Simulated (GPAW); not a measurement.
# Optical spectrum of Mg2C3, level by level

Settings are changed, step by step, from a base run on Mg2C3.

Calculated with GPAW 26.7.0; DFT, RPBE, plane-wave PAW (GPAW data sets), scalar-relativistic, RPA, optical limit.

### 1. The starting structure

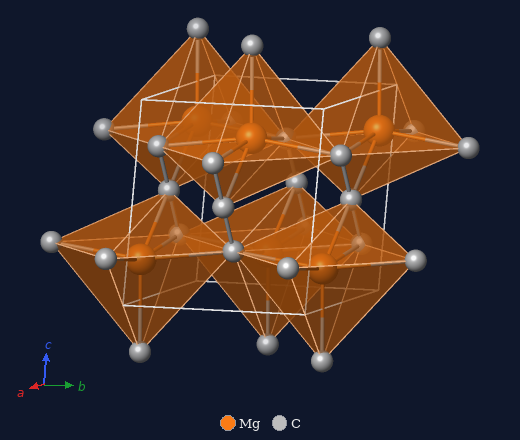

Start, viewed slightly off an axis; magnesium orange, carbon light grey. This picture shows the conventional cell, with its axes. Some periodic images of atoms are drawn too.

As a file:

```cif
data_structure
_symmetry_space_group_name_H-M 'C2/m'
_symmetry_Int_Tables_number 12
_cell_length_a 4.8310
_cell_length_b 4.7000
_cell_length_c 4.9866
_cell_angle_alpha 90.000
_cell_angle_beta 104.245
_cell_angle_gamma 90.000
_cell_volume 109.74
loop_
_atom_site_label
_atom_site_type_symbol
_atom_site_symmetry_multiplicity
_atom_site_Wyckoff_symbol
_atom_site_fract_x
_atom_site_fract_y
_atom_site_fract_z
_atom_site_occupancy
Mg1 Mg 4 i 0.69130 0.50000 0.79890 1
C1 C 2 d 0.00000 0.50000 0.50000 1
C2 C 4 i 0.20110 0.50000 0.73850 1
```

### 2. Bands for the response

At the fixed density, many empty bands are solved on the mesh of the response, since the spectrum sums over them.

This step: DFT, RPBE, plane-wave PAW (GPAW data sets), scalar-relativistic, bands at fixed density (GPAW 26.7.0).

nscf.py

```python
from ase.dft.bandgap import bandgap
from gpaw import GPAW, FermiDirac

calc = GPAW('gs.gpw').fixed_density(kpts={'size': (8, 8, 6), 'gamma': True}, nbands=41, convergence={'bands': 35},
                                    occupations=FermiDirac(0.001), txt='nscf.txt')
print('gap (eV)', bandgap(calc, output=None)[0])
print('direct gap (eV)', bandgap(calc, direct=True, output=None)[0])
calc.write('full.gpw', mode='all')
```

Launch:

```
> OMP_NUM_THREADS=1 python nscf.py
```

Numbers of over 12 decimals in the logs are rounded to 6 here.

The log of the run:

```text
Diagonalizing LCAO Hamiltonian
Converting LCAO to pw mode
convergence criteria:
- Maximum integral of absolute [eigenst]ate change: 4e-08 eV^2 / valence electron
maximum number of iterations: 150

SCF iterations
|iter     |      energy | eigst |  dens |
|iter:   1||             | +2.86 |       |
|iter:   2||             | +2.17 |       |
|iter:   3||             | +1.66 |       |
[...]
|iter:  21||             | -6.59 |       |
|iter:  22||             | -6.99 |       |
|iter:  23||             | -7.41c|       |
SCF steps: 23
  __  _  _
 | _ |_)|_||  |
 |__||  | ||/\| - 26.7.0

Versions:
  Python: 3.12.14
  ASE:    3.29.0
  Numpy:  2.5.5
  Scipy:  1.18.1
  Libxc:  7.0.0

Input parameters:
  mode=PW(ecut=500.0),
  convergence={'bands': 35},
  gpts=array([18, 18, 27]),
  kpts=MonkhorstPack(size=(8, 8, 6), gamma=True),
  maxiter=150,
  nbands=41,
  occupations=Occupations(name='fermi-dirac', width=0.001, fixmagmom=False),
  parallel={},
  xc=XC(name='RPBE')

--- standard output ---
gap (eV) 1.756481
direct gap (eV) 2.448635
```

It took 3.3 min on 1 thread of Arm Neoverse V2, shared host; peak memory 0.3 GiB.

This step gave:

```
gap on the k-mesh      : 1.756 eV
direct gap on the mesh : 2.449 eV
```

### 3. Dielectric function, RPA

Transitions between filled and empty bands, summed over the zone, give the optical response, so mesh, band count and broadening shape it.

The induced potential is part of this response.

This step: DFT, RPBE, plane-wave PAW (GPAW data sets), scalar-relativistic, RPA, optical limit (GPAW 26.7.0).

df.py

```python
from gpaw.response.df import DielectricFunction

df = DielectricFunction('full.gpw', frequencies={'type': 'nonlinear', 'domega0': 0.03, 'omega2': 8},
                        ecut=50,
                        eta=0.2,
                        nbands=35,
                        txt='df.txt')
for direction in ['x', 'y', 'z']:
    df.get_dielectric_function(xc='RPA', direction=direction, filename=f'df_{direction}.csv')
```

Launch:

```
> OMP_NUM_THREADS=1 python df.py
```

The log of the run:

```text
Using integrator: PointIntegrator
NonLinearFrequencyDescriptor(from 0.000 to 99.342 eV, 540 points)
Nonperiodic BCs:  [False False False]
Using integrator: PointIntegrator
NonLinearFrequencyDescriptor(from 0.000 to 99.342 eV, 540 points)
Nonperiodic BCs:  [False False False]

Calculating chi0 body with:
    Ground state adapter containing:
    Number of spins: 1
    Number of kpoints: 384
    Number of irreducible kpoints: 114
    Number of completely occupied states: 16
    Number of partially occupied states: 16

    Linear response parametrization:
    q_c: [0.0, 0.0, 0.0]
[...]
Calculating chi0 optical extensions with:
    Ground state adapter containing:
    Number of spins: 1
    Number of kpoints: 384
    Number of irreducible kpoints: 114
    Number of completely occupied states: 16
    Number of partially occupied states: 16

    Linear response parametrization:
    Number of frequency points: 540
    Planewave cutoff: 50.0
    Number of bands: 35
    Number of planewaves: 39
    Broadening (eta): 0.2
Integrating chi0 head and wings.

Symmetries of q_c:
    Direct symmetries (Uq -> q): 4
    Indirect symmetries (TUq -> q): 0
In total 4 allowed symmetries.

114 groups of equivalent kpoints. 70.3125% reduction.

Integral kind: spectral function wings
```

It took 16 s on 1 thread; peak memory 0.25 GiB.

Read-outs, printed or worked out from the files:

| Quantity | Value |
| --- | --- |
| electronic dielectric constant ε∞, mean over x, y and z (by symmetry where fewer were run) | 6.743 |

Sum at mesh points, not converged in k; values under the direct gap are tails of Lorentzian lines. The Im ε by photon energy; read off at these points:

```csv
photon energy (eV),E ∥ x,E ∥ y,E ∥ z
0.0,0,0,0
1.0,0.105,0.0680,0.210
2.0,0.378,0.228,0.829
3.0,3.45,1.98,8.07
3.6,6.03,4.95,16.0
4.0,6.77,4.87,13.8
4.4,8.23,4.73,11.1
5.0,7.06,3.23,7.48
6.0,3.92,2.06,6.04
7.0,3.56,3.64,5.32
7.7,3.83,4.75,3.97
8.0,4.31,4.57,3.50
9.0,4.58,3.97,2.32
9.3,4.62,3.82,2.21
10.0,4.30,3.69,3.07
11.0,2.64,3.66,2.72
12.0,1.84,3.14,1.85
13.0,1.49,2.54,1.56
14.0,1.29,1.52,1.27
```

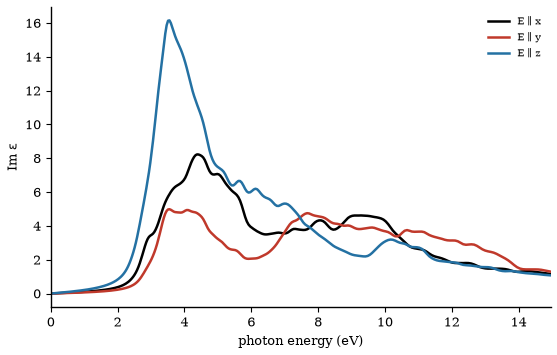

Im ε, plotted against photon energy.

### 4. Broadening, 0.3 eV

Only the lines' width or shape changes, not the transitions.

df.py

```python
from gpaw.response.df import DielectricFunction

df = DielectricFunction('full.gpw', frequencies={'type': 'nonlinear', 'domega0': 0.03, 'omega2': 8},
                        ecut=50,
                        eta=0.3,
                        nbands=35,
                        txt='df.txt')
for direction in ['x']:
    df.get_dielectric_function(xc='RPA', direction=direction, filename=f'df_{direction}.csv')
```

Launch:

```
> OMP_NUM_THREADS=1 python df.py
```

The log of the run:

```text
Using integrator: PointIntegrator
NonLinearFrequencyDescriptor(from 0.000 to 99.342 eV, 540 points)
Nonperiodic BCs:  [False False False]
Using integrator: PointIntegrator
NonLinearFrequencyDescriptor(from 0.000 to 99.342 eV, 540 points)
Nonperiodic BCs:  [False False False]

Calculating chi0 body with:
    Ground state adapter containing:
    Number of spins: 1
    Number of kpoints: 384
    Number of irreducible kpoints: 114
    Number of completely occupied states: 16
    Number of partially occupied states: 16

    Linear response parametrization:
    q_c: [0.0, 0.0, 0.0]
[...]
Calculating chi0 optical extensions with:
    Ground state adapter containing:
    Number of spins: 1
    Number of kpoints: 384
    Number of irreducible kpoints: 114
    Number of completely occupied states: 16
    Number of partially occupied states: 16

    Linear response parametrization:
    Number of frequency points: 540
    Planewave cutoff: 50.0
    Number of bands: 35
    Number of planewaves: 39
    Broadening (eta): 0.3
Integrating chi0 head and wings.

Symmetries of q_c:
    Direct symmetries (Uq -> q): 4
    Indirect symmetries (TUq -> q): 0
In total 4 allowed symmetries.

114 groups of equivalent kpoints. 70.3125% reduction.

Integral kind: spectral function wings
```

The job ended after 16 s (1 thread; peak memory 0.25 GiB).

Read-outs, printed or worked out from the files:

| Quantity | Value |
| --- | --- |
| electronic dielectric constant ε∞ along x | 6.271 |

The runs together. Im ε against photon energy; read off at these points:

```csv
photon energy (eV),base run,"broadening, 0.3 eV"
0.0,0,0
1.0,0.105,0.156
2.0,0.378,0.548
3.0,3.45,3.37
4.0,6.77,6.58
4.4,8.23,7.56
5.0,7.06,6.71
6.0,3.92,4.10
7.0,3.56,3.63
8.0,4.31,4.13
9.0,4.58,4.40
9.3,4.62,4.46
10.0,4.30,4.10
11.0,2.64,2.65
12.0,1.84,1.90
13.0,1.49,1.54
14.0,1.29,1.32
```

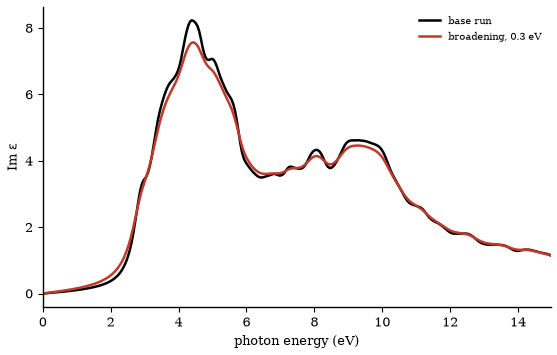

Im ε, plotted against photon energy.

ε∞ along x hardly moves (6.283 to 6.271), at about the same cost with the bands' step included (this step alone took 16 s, against 16 s). The two runs hold different numbers of directions, so their times don't compare closely.

### 5. Long-range kernel, α = 0.35 with scissors of 1.5 eV

A model kernel that shifts strength to the edge, as excitons do.

This step: DFT, RPBE, plane-wave PAW (GPAW data sets), scalar-relativistic, linear-response TDDFT with the long-range kernel, α = 0.35, optical limit (GPAW 26.7.0).

df.py

```python
from gpaw.response.df import DielectricFunction

df = DielectricFunction('full.gpw', frequencies={'type': 'nonlinear', 'domega0': 0.03, 'omega2': 8},
                        ecut=50,
                        eta=0.2,
                        nbands=35,
                        eshift=1.5,
                        txt='df.txt')
for direction in ['x']:
    df.get_dielectric_function(xc='LR0.35', direction=direction, filename=f'df_{direction}.csv')
```

Launch:

```
> OMP_NUM_THREADS=1 python df.py
```

The log of the run:

```text
Using integrator: PointIntegrator
NonLinearFrequencyDescriptor(from 0.000 to 99.342 eV, 540 points)
Nonperiodic BCs:  [False False False]
Using integrator: PointIntegrator
NonLinearFrequencyDescriptor(from 0.000 to 99.342 eV, 540 points)
Nonperiodic BCs:  [False False False]

Calculating chi0 body with:
    Ground state adapter containing:
    Number of spins: 1
    Number of kpoints: 384
    Number of irreducible kpoints: 114
    Number of completely occupied states: 16
    Number of partially occupied states: 16

    Linear response parametrization:
    q_c: [0.0, 0.0, 0.0]
[...]
Calculating chi0 optical extensions with:
    Ground state adapter containing:
    Number of spins: 1
    Number of kpoints: 384
    Number of irreducible kpoints: 114
    Number of completely occupied states: 16
    Number of partially occupied states: 16

    Linear response parametrization:
    Number of frequency points: 540
    Planewave cutoff: 50.0
    Number of bands: 35
    Number of planewaves: 39
    Broadening (eta): 0.2
Integrating chi0 head and wings.

Symmetries of q_c:
    Direct symmetries (Uq -> q): 4
    Indirect symmetries (TUq -> q): 0
In total 4 allowed symmetries.

114 groups of equivalent kpoints. 70.3125% reduction.

Integral kind: spectral function wings
```

It took 16 s on 1 thread; peak memory 0.25 GiB.

Read-outs, printed or worked out from the files:

```
electronic dielectric constant ε∞ along x : 5.774
```

The runs together. Im ε against photon energy; read off at these points:

```csv
photon energy (eV),base run,"long-range kernel, α = 0.35 with scissors of 1.5 eV"
0.0,0,0
1.0,0.105,0.0506
2.0,0.378,0.127
3.0,3.45,0.313
4.0,6.77,1.78
4.4,8.23,5.27
5.0,7.06,8.63
5.8,4.64,10.1
6.0,3.92,9.32
7.0,3.56,5.92
8.0,4.31,3.65
9.0,4.58,3.95
9.3,4.62,4.21
10.0,4.30,3.88
11.0,2.64,4.43
12.0,1.84,2.86
13.0,1.49,1.98
14.0,1.29,1.67
```

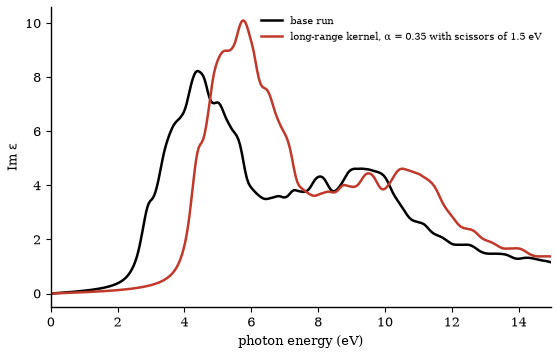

Im ε against photon energy.

ε∞ along x goes from 6.28 to 5.77, at about the same cost with the bands' step included (this step alone took 16 s, against 16 s). Kernel and scissors change together here, so their effects are mixed. The two runs hold different numbers of directions, so their times don't compare closely.

### 6. A changed input

In this try the input is made faulty on purpose, to show what that does.

This step: DFT, RPBE, plane-wave PAW (GPAW data sets), scalar-relativistic, RPA, optical limit (GPAW 26.7.0).

df.py

```python
from gpaw.response.df import DielectricFunction

df = DielectricFunction('full.gpw', frequencies={'type': 'nonlinear', 'domega0': 0.03, 'omega2': 8},
                        ecut=50,
                        eta=0.2,
                        nbands=95,
                        txt='df.txt')
for direction in ['x']:
    df.get_dielectric_function(xc='RPA', direction=direction, filename=f'df_{direction}.csv')
```

Launch:

```
> OMP_NUM_THREADS=1 python df.py
```

The log of the run:

```text

--- standard output ---
[traceback left out]
AssertionError: (95, 41)
```

Wall time 0.83 s (1 thread); peak memory 0.13 GiB.

The run ended with an error.

The fault put into the input: more bands than the ground-state file holds.

The base run's input doesn't have this fault.

### 7. Bootstrap kernel with scissors of 1 eV

A long-range kernel whose strength is iterated with ε.

This step: DFT, RPBE, plane-wave PAW (GPAW data sets), scalar-relativistic, linear-response TDDFT with the bootstrap kernel, optical limit (GPAW 26.7.0).

df.py

```python
from gpaw.response.df import DielectricFunction

df = DielectricFunction('full.gpw', frequencies={'type': 'nonlinear', 'domega0': 0.03, 'omega2': 8},
                        ecut=50,
                        eta=0.2,
                        nbands=35,
                        eshift=1,
                        txt='df.txt')
for direction in ['x']:
    df.get_dielectric_function(xc='Bootstrap', direction=direction, filename=f'df_{direction}.csv')
```

Launch:

```
> OMP_NUM_THREADS=1 python df.py
```

The log of the run:

```text
Using integrator: PointIntegrator
NonLinearFrequencyDescriptor(from 0.000 to 99.342 eV, 540 points)
Nonperiodic BCs:  [False False False]
Using integrator: PointIntegrator
NonLinearFrequencyDescriptor(from 0.000 to 99.342 eV, 540 points)
Nonperiodic BCs:  [False False False]

Calculating chi0 body with:
    Ground state adapter containing:
    Number of spins: 1
    Number of kpoints: 384
    Number of irreducible kpoints: 114
    Number of completely occupied states: 16
    Number of partially occupied states: 16

    Linear response parametrization:
    q_c: [0.0, 0.0, 0.0]
[...]
Calculating chi0 optical extensions with:
    Ground state adapter containing:
    Number of spins: 1
    Number of kpoints: 384
    Number of irreducible kpoints: 114
    Number of completely occupied states: 16
    Number of partially occupied states: 16

    Linear response parametrization:
    Number of frequency points: 540
    Planewave cutoff: 50.0
    Number of bands: 35
    Number of planewaves: 39
    Broadening (eta): 0.2
Integrating chi0 head and wings.

Symmetries of q_c:
    Direct symmetries (Uq -> q): 4
    Indirect symmetries (TUq -> q): 0
In total 4 allowed symmetries.

114 groups of equivalent kpoints. 70.3125% reduction.

Integral kind: spectral function wings
```

It took 16 s on 1 thread; peak memory 0.25 GiB.

Numbers from this step:

| Quantity | Value |
| --- | --- |
| electronic dielectric constant ε∞ along x | 6.197 |

The runs together. The Im ε by photon energy; read off at these points:

```csv
photon energy (eV),base run,bootstrap kernel with scissors of 1 eV
0.0,0,0
1.0,0.105,0.0694
2.0,0.378,0.188
3.0,3.45,0.597
4.0,6.77,5.72
4.4,8.23,8.44
5.0,7.06,9.37
5.3,6.35,10.1
6.0,3.92,7.44
7.0,3.56,3.87
8.0,4.31,3.74
9.0,4.58,4.44
9.3,4.62,4.02
10.0,4.30,4.60
11.0,2.64,3.89
12.0,1.84,2.37
13.0,1.49,1.67
14.0,1.29,1.38
```

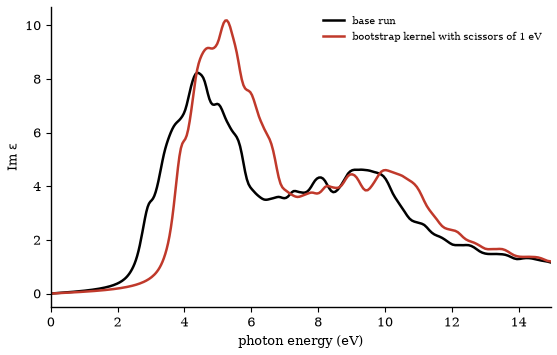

Im ε, plotted against photon energy.

ε∞ along x goes from 6.28 to 6.20, at about the same cost with the bands' step included (this step alone took 16 s, against 16 s). Kernel and scissors change together here, so their effects are mixed. The two runs hold different numbers of directions, so their times don't compare closely.

### 8. Fewer bands

The geometry of step 3 again, with the band count changed.

How many empty bands does the window need?

This step: DFT, RPBE, plane-wave PAW (GPAW data sets), scalar-relativistic, RPA, optical limit (GPAW 26.7.0).

df.py

```python
from gpaw.response.df import DielectricFunction

df = DielectricFunction('full.gpw', frequencies={'type': 'nonlinear', 'domega0': 0.03, 'omega2': 8},
                        ecut=50,
                        eta=0.2,
                        nbands=22,
                        txt='df.txt')
for direction in ['x']:
    df.get_dielectric_function(xc='RPA', direction=direction, filename=f'df_{direction}.csv')
```

Launch:

```
> OMP_NUM_THREADS=1 python df.py
```

The log of the run:

```text
Using integrator: PointIntegrator
NonLinearFrequencyDescriptor(from 0.000 to 86.247 eV, 527 points)
Nonperiodic BCs:  [False False False]
Using integrator: PointIntegrator
NonLinearFrequencyDescriptor(from 0.000 to 86.247 eV, 527 points)
Nonperiodic BCs:  [False False False]

Calculating chi0 body with:
    Ground state adapter containing:
    Number of spins: 1
    Number of kpoints: 384
    Number of irreducible kpoints: 114
    Number of completely occupied states: 16
    Number of partially occupied states: 16

    Linear response parametrization:
    q_c: [0.0, 0.0, 0.0]
[...]
Calculating chi0 optical extensions with:
    Ground state adapter containing:
    Number of spins: 1
    Number of kpoints: 384
    Number of irreducible kpoints: 114
    Number of completely occupied states: 16
    Number of partially occupied states: 16

    Linear response parametrization:
    Number of frequency points: 527
    Planewave cutoff: 50.0
    Number of bands: 22
    Number of planewaves: 39
    Broadening (eta): 0.2
Integrating chi0 head and wings.

Symmetries of q_c:
    Direct symmetries (Uq -> q): 4
    Indirect symmetries (TUq -> q): 0
In total 4 allowed symmetries.

114 groups of equivalent kpoints. 70.3125% reduction.

Integral kind: spectral function wings
```

It took 8.7 s on 1 thread; peak memory 0.25 GiB.

This step gave:

```
electronic dielectric constant ε∞ along x : 5.954
```

The runs together. The Im ε by photon energy; read off at these points:

```csv
photon energy (eV),base run,fewer bands
0.0,0,0
1.0,0.105,0.101
2.0,0.378,0.364
3.0,3.45,3.30
4.0,6.77,6.39
4.4,8.23,7.87
5.0,7.06,7.07
6.0,3.92,4.05
7.0,3.56,3.62
8.0,4.31,-
9.0,4.58,-
9.3,4.62,-
10.0,4.30,-
11.0,2.64,-
12.0,1.84,-
13.0,1.49,-
14.0,1.29,-
```

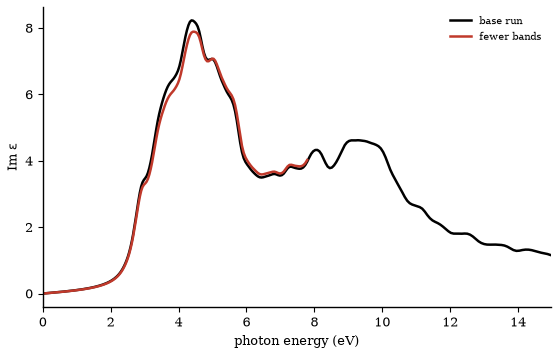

Im ε, plotted against photon energy.

ε∞ along x goes from 6.28 to 5.95, at about the same cost with the bands' step included (this step alone took 8.7 s, against 16 s). The two runs hold different numbers of directions, so their times don't compare closely.

### 9. Runs side by side

Missteps, static runs and runs along another axis are left out of this table.

Times include the step that made the bands; memory is that of the last step alone.

Times are for 1 thread of Arm Neoverse V2, shared host. The series side by side:

```csv
no.,run,electronic dielectric constant ε∞ along x,time,memory (GiB)
1,"dielectric function, RPA",6.283,3.6 min,0.25
2,"broadening, 0.3 eV",6.271,3.6 min,0.25
3,"long-range kernel, α = 0.35 with scissors of 1.5 eV",5.774,3.6 min,0.25
4,bootstrap kernel with scissors of 1 eV,6.197,3.6 min,0.25
5,fewer bands,5.954,3.4 min,0.25
```

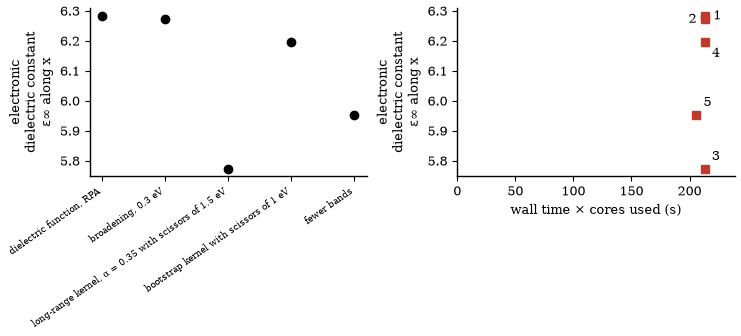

The series as plots; the last panel sets the first result against cost, with the runs numbered as in the table.

### 10. Outcome

| Item | Value |
| --- | --- |
| electronic dielectric constant ε∞, mean over x, y and z (by symmetry where fewer were run) (RPA) | 6.74 |

What this shows: ε∞, missteps apart, moves most in “long-range kernel, α = 0.35 with scissors of 1.5 eV, E ∥ x” (-8 %), “fewer bands, E ∥ x” (-5 %) and “bootstrap kernel with scissors of 1 eV, E ∥ x” (-1 %). It changes by under 1 % in “broadening, 0.3 eV, E ∥ x”. On the mesh the gap is 1.76 eV and the least direct gap 2.45 eV, so on this mesh the band edges lie at different points. Across the runs of step 9 the electronic dielectric constant ε∞ along x runs from 5.77 (long-range kernel, α = 0.35 with scissors of 1.5 eV) to 6.28 (dielectric function, RPA). In the base spectrum excitons and phonon-assisted transitions are missing; RPBE gaps are as a rule too small, which pulls the onset down and ε∞ up. Long-range and bootstrap kernels model the attraction of electron and hole only roughly. In the base run the sum runs over mesh points 0.24 Å⁻¹ apart with no interpolation, so peaks are partly noise of the mesh and static values carry its error.

[Machine, clock and banner lines and Python warnings are left out of the logs.]

[Logs are printed without paths, hosts, clocks, repeated set-up lines and the standing remarks that a program may print on its own settings, such as how far it seeks lower states.]

[Hosts, paths, dates, database ids (printed as entryN), source tags and the programs' standing remarks are cut or masked in the printed files.]
